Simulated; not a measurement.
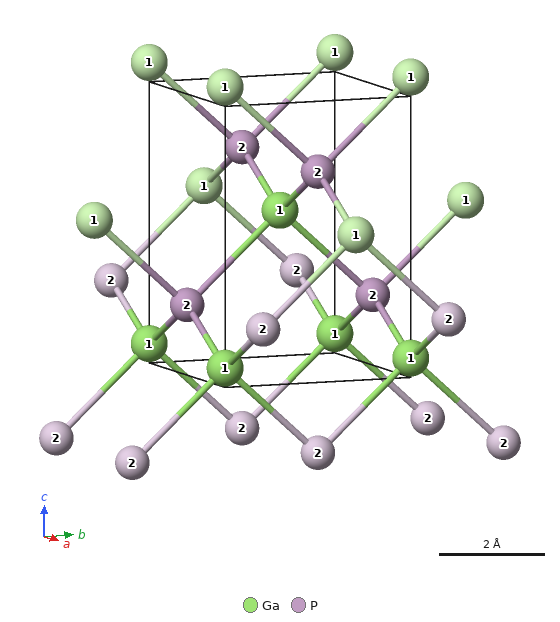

Figure 1. The structure as given in the input (ball-and-stick view of the cell 2 times as large as that of the calculation, set on its symmetry axes, seen slightly off an axis; neighbours outside the cell are drawn fainter; atoms are numbered from 1 in the order of the input). Near neighbours in the crystal (not all of them lie inside the picture): Ga has 4 P at 2.17 to 2.59 Å; P has 4 Ga at 2.17 to 2.59 Å.

GaP: single-point calculation

- system: GaP (2 atoms in the cell)
- method: DFT, PBE, plane waves, PAW, no spin polarisation

The structure derives from an entry of the Crystallography Open Database. Figures and captions count atoms from 1; the log counts them from 0 in places.

**Input**
```yaml
crystal:
  lattice:
    - [0.0, 2.72525, 2.72525]
    - [2.72525, 0.0, 2.72525]
    - [2.72525, 2.72525, 0.0]
  atoms:
    - { symbol: Ga, position: [0.0688010274, -0.0688010274, 0.0688010274] }
    - { symbol: P, position: [0.75, 0.75, 0.75] }
basis:
  ecutwfc: 420
kpoints:
  mp_grid: { grid: [8, 8, 8] }
hamiltonian:
  xc: pbe
scf:
  occupations: { method: gaussian, width: 0.02 }
  n_extra_bands: 1
output:
  forces: true
  eigenvalues: true
  stress: true
```

Run as:
```bash
dft run input.yaml --threads 1 --pin off --max-ram 1331MiB --backend cpu --events-out ev --progress --plain --runs-dir out
```

**The program's output**
```
scf.n_extra_bands = 1 over 9 filled bands (N_el = 18.0): the run solves 10 bands
Engine: dft, x86_64-unknown-linux-gnu
Pseudopotentials: kind: paw
Pseudopotential: Ga, paw, valence charge 13, recommended cutoff 420 eV (normal), Ga.paw
Pseudopotential: P, paw, valence charge 5, recommended cutoff 420 eV (normal), P.paw
Functional definition: PBE
  parameter kappa = 0.804
  parameter beta = 0.06672455060314922
  exchange = pbe_x(kappa = kappa, mu = beta*pi^2/3)
  correlation = pbe_c(beta = beta)
Crystal: 2 atoms, lattice volume = 40.481 Å³
Basis set: ecut = 420 eV, 749 PW (Γ), exchange–correlation on 54×54×54 points (8 copies of the dense FFT grid, shifted against one another)
Bands: 10, of which v1, the nominal top of the filled ones, is band 9 counted from 1 (8 counted from 0)
Symmetry: 4 space group operations
Space group: Imm2 (ITA 44), of the structure as read, at distance tolerance 3.4e-5 Å
k-points: 95 of 512 (time reversal used)
Non-local potential: Ga, projectors of the file, l = 0: 2, l = 1: 2, l = 2: 3, l = 3: 1
Non-local potential: P, projectors of the file, l = 0: 2, l = 1: 2, l = 2: 2
PAW form: soft (Blöchl's): semilocal exchange-correlation on the pseudo side does not see the compensation charge
PAW one-centre angular grid: Ga, 590 points (default); XC on 64 Gauss nodes
PAW one-centre angular grid: P, 110 points (default); XC on 64 Gauss nodes
Initial density: superposition of atomic densities (neutral atoms: chi_scale 0, normalization atom), corrected by the library's trained network
Initial wavefunctions: pseudopotential atomic-orbital guess
Functional: x = pbe(κ = 0.804, μ = 0.2195149727645171), c = pbe(β = 0.06672455060314922)
SCF iter   1: F=—  HF=-4538.880479 eV  |F-HF|=—  |Δ(HF+E_count)|=         —  Δρ=1.22e-3  dr2=5.81e-4  ethr=1.77e-3  ⟨swp⟩=6.2  Hψ=6692  notcnv=0
preconditioner: auto → none  [insulator: Δε(μ)=0.108 eV  Ē_g=13.116 eV  σ=0.020 eV  W_gap=1.00  n_scr=14 (ndim 8)  ℏωp=24.8 eV  f_vac=0.005  D(μ)=0.00/eV (n_scr^D=0)  ε∞_Penn≈4.6]
SCF iter   2: F=—  HF=-4538.879939 eV  |F-HF|=—  |Δ(HF+E_count)|=   5.41e-4  Δρ=5.54e-4  dr2=6.80e-5  ethr=3.23e-6  ⟨swp⟩=2.8  Hψ=2795  notcnv=0
SCF iter   3: F=—  HF=-4538.879964 eV  |F-HF|=—  |Δ(HF+E_count)|=   2.54e-5  Δρ=2.24e-4  dr2=1.01e-5  ethr=3.78e-7  ⟨swp⟩=2.0  Hψ=1806  notcnv=0
SCF iter   4: F=—  HF=-4538.879974 eV  |F-HF|=—  |Δ(HF+E_count)|=   9.47e-6  Δρ=8.78e-5  dr2=1.24e-6  ethr=5.63e-8  ⟨swp⟩=2.0  Hψ=1805  notcnv=0
iter 5 did not close the SCF: its close was put off for the readings that it lacked (scf_convergence_deferred on its scf_iter line)
SCF iter   5: F=-4538.879976 eV  HF=-4538.879976 eV  |F-HF|=5.02e-8  |Δ(HF+E_count)|=   2.65e-6  Δρ=1.04e-5  dr2=2.00e-8  ethr=6.90e-9  ⟨swp⟩=3.0  Hψ=2145  notcnv=0
SCF iter   6: F=-4538.879976 eV  HF=-4538.879976 eV  |F-HF|=7.63e-10  |Δ(HF+E_count)|=   5.66e-8  Δρ=2.19e-6  dr2=8.57e-10  ethr=1.11e-10  ⟨swp⟩=3.7  Hψ=4706  notcnv=0
SCF 1 converged in 6 iterations: F = -4538.879976 eV  dr2 = 8.57e-10
  greatest PAW one-centre occupation: 0.995 electrons in one spin orbital (limit 2), on the Ga atom at site 0 (counted from 0), in its partial waves of l = 2
SCF converged after 6 iterations
Free energy (F): -4538.879976 eV
Harris-Foulkes:  -4538.879976 eV  (|F-HF|=7.63e-10)
Internal energy: -4538.879976 eV  (E = F + TS)
E sigma→0 (E₀):  -4538.879976 eV
Fermi energy:    7.755535 eV
--- Per-component energies (eV) ---
  E_band       = -61.377553
  E_kinetic    = 187.191107
  E_local      = -2209.299193  (includes V_loc(G=0)·N_el)
  E_nonlocal   = 458.664733
  E_hartree    = 1019.576714
  E_xc         = -131.203494
  E_vxc        = -119.523440  (∫ρ·V_xc dr)
  E_paw        = -2557.597807  (= ΣΔE_a)
  E_vpaw       = -417.564241  (= ΣTr[D̂ρ^β])
  E_aug_tail   = -0.000110  (compensation charges beyond the density's cutoff)
  E_ewald      = -1306.211928
  E_smearing   = -0.000000  (= −TS)
  E_closure    = 0.000000  (closes the sum)
  Σ components = -4538.879976   (vs F -4538.879976, Δ=0.00e0)
--- Forces (eV/Å), atoms counted from 1 ---
  atom   1  Ga    -0.00000000    -3.34610081    -0.00000000
  atom   2  P      0.00000000     3.34609078    -0.00000000
  max |Σ_I F_I| component: 1.00e-5 eV/Å
--- Stress (GPa, compression-positive) ---
        9.258522       0.000000     -12.087379
       -0.000000       3.149524       0.000000
      -12.087379       0.000000       9.258522
  P = ⅓ Tr σ = 7.2222 GPa (72.222 kbar)
--- Band table (eV; the first three rows and the last of 95) ---
  k-point 0: bands = ["-7.8665", "-7.7735", "-7.6713", "-7.6225", "-7.6183", "-5.3932", "5.7436", "7.3504", "7.6966", "8.8948"]
  k-point 1: bands = ["-7.8557", "-7.7723", "-7.6675", "-7.6233", "-7.6189", "-5.2026", "4.5732", "6.7796", "7.4853", "9.7118"]
  k-point 2: bands = ["-7.8428", "-7.7596", "-7.6610", "-7.6252", "-7.6177", "-4.6407", "2.4966", "6.1358", "7.1035", "9.5370"]
  k-point 94: bands = ["-7.9429", "-7.7125", "-7.6516", "-7.6142", "-7.5977", "-2.7210", "0.7834", "3.7557", "4.7636", "7.8144"]
```

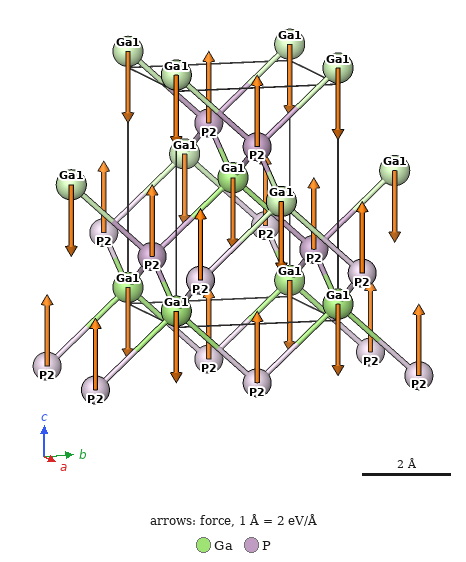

Figure 2. Forces on the atoms as orange arrows (ball-and-stick view of the cell 2 times as large as that of the calculation, set on its symmetry axes, seen slightly off an axis; neighbours outside the cell are drawn fainter; atoms are numbered from 1 in the order of the input). The largest act on Ga1 (3.35 eV/Å); P2 (3.35 eV/Å). The geometry is not a stationary point of this energy.

**Key numbers**

| quantity | value |
| --- | --- |
| outcome | converged |
| space group (tolerance 0.01 Å) | Imm2 (44) |
| electrons treated | 18 |
| free energy | −4538.8800 eV |
| Fermi energy | 7.756 eV |
| gap on the k-point mesh | 0.12 eV |
| pressure | 7.22 GPa |
| largest force (length of the vector) | 3.346 eV/Å |
| hardware | 1 thread of an x86-64 CPU, shared host |
| wall time | 9.8 s |
| peak memory | 0.37 GiB |

**Remarks**

Settings chosen away from the usual ones: scf.n_extra_bands set to 1.
